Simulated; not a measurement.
Consider MnF3, space group P2/m.

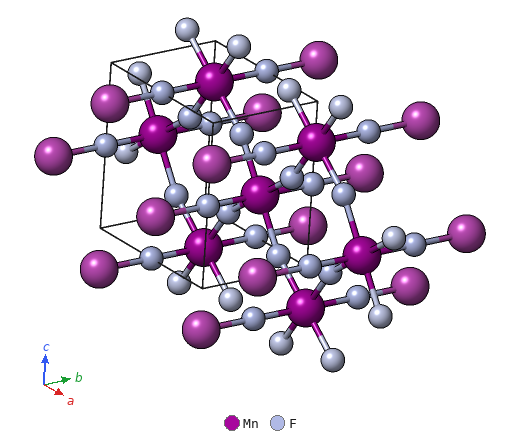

The structure (manganese purple, fluorine light blue). 2×1×1 cells are drawn. Some periodic images of atoms are drawn too.

Symmetry: P2/m, No. 10, monoclinic system. The conventional cell has a = 5.329 Å, b = 3.829 Å, c = 5.363 Å, α = 90.00°, β = 90.01°, γ = 90.00°. Nearest to Mn lie 6 F at 1.91 to 1.92 Å. Nearest to Mn lie 6 F at 1.90 to 1.91 Å. F has 2 Mn at 1.91 Å nearest. F has 2 Mn at 1.90 to 1.92 Å nearest. Nearest to F lie 2 Mn at 1.91 to 1.92 Å. Nearest to F lie 2 Mn at 1.91 Å. Farther neighbours and most contacts between anions are not listed.

```yaml
crystal:
  lattice:
    - [5.32874, 0.00000, 0.00000]
    - [0.00000, 3.82872, 0.00000]
    - [-0.00091, 0.00000, 5.36300]
  atoms:
    - { symbol: Mn, position: [0.00000, 0.50000, 0.50000] }
    - { symbol: Mn, position: [0.50000, 0.50000, 0.00000] }
    - { symbol: F, position: [0.00000, 0.00000, 0.50000] }
    - { symbol: F, position: [0.78906, 0.50000, 0.79111] }
    - { symbol: F, position: [0.70939, 0.50000, 0.28969] }
    - { symbol: F, position: [0.50000, 0.00000, 0.00000] }
    - { symbol: F, position: [0.29061, 0.50000, 0.71031] }
    - { symbol: F, position: [0.21094, 0.50000, 0.20889] }
```

Computed with an electronic-structure code: LDA with U = 4 eV on Mn d; plane-wave spin-polarised DFT, collinear, default PAW files, self-consistent single point. Run with cutoff 420 eV, 6×8×6 k-mesh, Fermi-Dirac occupations, smearing width 0.05 eV, initial order ferro ++, supercell matrix ([1, 0, 0], [0, 1, 0], [0, 0, 1]), start orbitals atoms, PAW set soft 2, starting moments 4.5 4.5 0 0 0 0 0 0 μB. The run is spin-polarised. Functional: LDA with U = 4 eV on Mn d. The cell is a computed entry of a database, at its computed volume; whether it is the phase that this substance takes at low temperature was not checked, so the results belong to this structure alone. This state has no gap, for one spin at least.

Question: Give the site moment at this level of theory.

The site moments add up to 6.85 μB, near the cell's 8.00 μB; the rest lies between the atoms. Symmetry leaves 6 kinds of site among the 8 atoms, and equivalent atoms carry values of equal size. Of the site moment by atom, the largest in size is 3.46 μB, on Mn1.

Site moment by atom:

| atom | site moment (μB) |
| --- | --- |
| Mn1 | 3.46 |
| Mn2 | 3.41 |
| F3 | 0.00 |
| F4 | 0.00 |
| F5 | 0.00 |
| F6 | 0.00 |
| F7 | 0.00 |
| F8 | 0.00 |

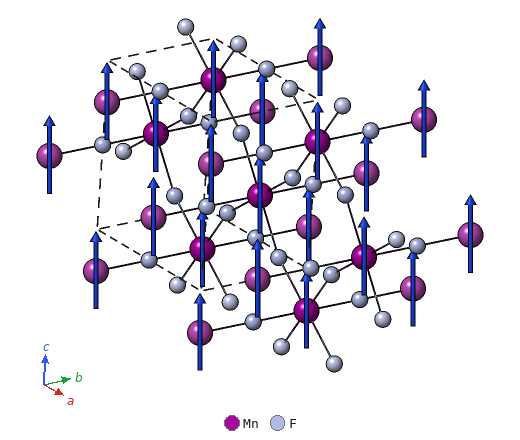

Site moment as arrows, the longest 3.46 μB. Up and down stand for the sign. Arrows give size and sign along the axis of quantisation, drawn up and down the page. 2×1×1 cells are drawn.

Measured cost: 3.4 min on 4 threads of Arm Neoverse V2, shared host (SCF, LDA+U, spin-polarised, MnF3, 8 atoms, k-mesh 6×8×6, cutoff 420 eV).

[Logs and program files are shortened in this print: banners, set-up blocks, solver, clock and traceback lines can be left out without a mark of their own.]

[Logs are printed without paths, hosts, clocks, repeated set-up lines and the standing remarks that a program may print on its own settings, such as how far it seeks lower states.]

[Hosts, paths, dates, database ids (printed as entryN), source tags and the programs' standing remarks are cut or masked in the printed files.]

[Where a cell is said to come from a database of computed structures, the database is the Materials Project.]
